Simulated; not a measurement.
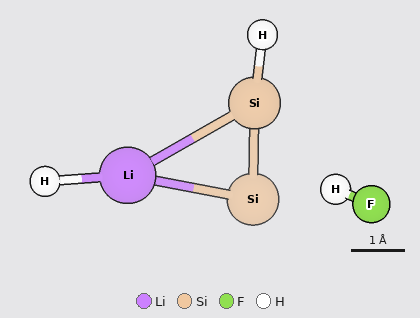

Fig. 1: The input geometry (ball-and-stick view, seen at a tilt). Sticks mark near contacts. Bond lengths as drawn: F–H 0.95 Å, H–Li 1.68 Å, H–Si 1.50 Å, Li–Si 2.79 to 2.82 Å and Si–Si 2.08 Å.

## Single-point calculation of LiSi2H3F (charge −1)

System: LiSi2H3F, charge −1.
Method: RHF-CCSD(T), frozen core/def2-TZVPPD.

The geometry comes from this level: PBE0-D4/def2-TZVPD.

## Input
```yaml
crystal:
  periodic: [false, false, false]
  atoms:
    - {symbol: Li, position_ang: [-0.195673, 1.431788, -1.555259]}
    - {symbol: Si, position_ang: [-0.703222, -1.026470, -0.263948]}
    - {symbol: F, position_ang: [0.979386, -0.684726, 2.664057]}
    - {symbol: Si, position_ang: [-1.589651, 0.579810, 0.707595]}
    - {symbol: H, position_ang: [-0.033574, -2.238315, -0.842226]}
    - {symbol: H, position_ang: [0.382796, -0.527162, 1.935650]}
    - {symbol: H, position_ang: [0.399277, 2.359204, -2.820801]}
basis:
  gaussian: {orbitals: "def2-TZVPPD.json"}
total_charge: -1
correlation: {method: ccsd_t}
```

Machine: 2 threads of Arm Neoverse V1, 23 GiB of memory available, shared host.

Launched with:
```bash
dft run in.yaml --threads 2 --pin off --events-out ev --progress --plain --max-ram 4352MiB
```

## Log
```
Functional definition: HF
  name "HF"
  cite "Fock, Z. Phys. 61, 126 (1930) doi:10.1007/BF01340294"
  parent pbe
  exchange = exact_x
  correlation = 0
1268 factors; integrals over basis functions are off by at most 6.7e-4 eV
mean field evaluation 1: about -18678.6281 eV, gradient 1.8e1 eV
mean field evaluation 2: about -18678.7931 eV, gradient 1.8e1 eV
mean field evaluation 4: about -18680.2755 eV, gradient 2.4e0 eV
mean field evaluation 8: about -18680.3177 eV, gradient 3.9e-1 eV
mean field evaluation 16: about -18680.3193 eV, gradient 3.8e-6 eV
mean field evaluation 32: about -18672.0457 eV, gradient 1.4e1 eV
mean field evaluation 64: about -18671.6523 eV, gradient 1.1e1 eV
mean field -18680.31926063 eV, -686.4890708530 hartree, gradient 3.8e-6 eV, S^2 0.000000; 2 other end points of the search recorded, 0 dependent functions left out; unrestricted orbitals would lower it
mean field evaluation 96: about -18680.4343 eV, gradient 6.5e-2 eV
11 core orbitals not correlated: weight in the atoms' cores, before any rotation towards them, 1.000 or more for the frozen orbitals, at most 0.000 for the correlated occupied ones
reference -18680.31926063 eV, -686.4890708530 hartree; 11, 11 occupied and 187, 187 virtual orbitals, 1268 factors
second order -15.96290657 eV of doubles, -0.00000000 eV of singles
cycle   1  -16.26634714 eV  change   -3.0e-1 eV  update   1.2e-1
cycle   2  -16.75067207 eV  change   -4.8e-1 eV  update   4.0e-2
cycle   3  -16.87515929 eV  change   -1.2e-1 eV  update   2.0e-2
cycle   4  -16.86415278 eV  change    1.1e-2 eV  update   5.8e-3
cycle   5  -16.86347998 eV  change    6.7e-4 eV  update   2.7e-3
cycle   6  -16.86478689 eV  change   -1.3e-3 eV  update   9.6e-4
cycle   7  -16.86457054 eV  change    2.2e-4 eV  update   4.0e-4
cycle   8  -16.86449304 eV  change    7.7e-5 eV  update   1.9e-4
cycle   9  -16.86457180 eV  change   -7.9e-5 eV  update   8.7e-5
cycle  10  -16.86457065 eV  change    1.1e-6 eV  update   3.4e-5
cycle  11  -16.86454626 eV  change    2.4e-5 eV  update   1.4e-5
```

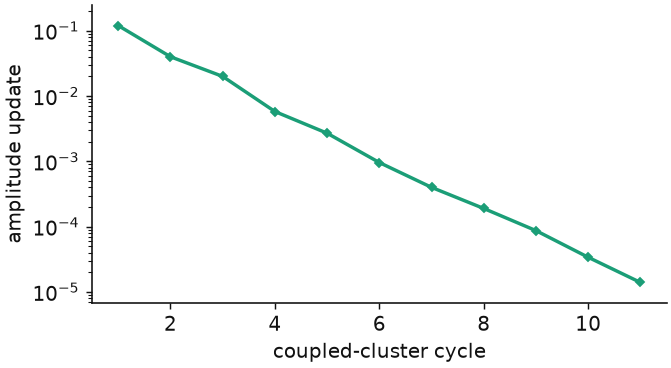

Fig. 2: Convergence of the coupled-cluster equations: amplitude update against the coupled-cluster cycle. The residual falls at every step.

```
perturbative correction -0.79124501 eV, -0.0290777177 hartree
Total energy: -18697.97505190 eV, -687.1379092146 hartree
```

## Key numbers

| quantity | value |
| --- | --- |
| outcome | converged |
| total energy | −18697.9751 eV |
| mean-field energy | −18680.3193 eV |
| CCSD correlation | −16.8645 eV |
| (T) correction | −0.7912 eV |
| T1 diagnostic | 0.016 |
| SCF solution under orbital rotations | stable within restricted orbitals |
| wall time | 86 s (CPU time 2.8 min) |
| peak memory | 2.7 GiB |
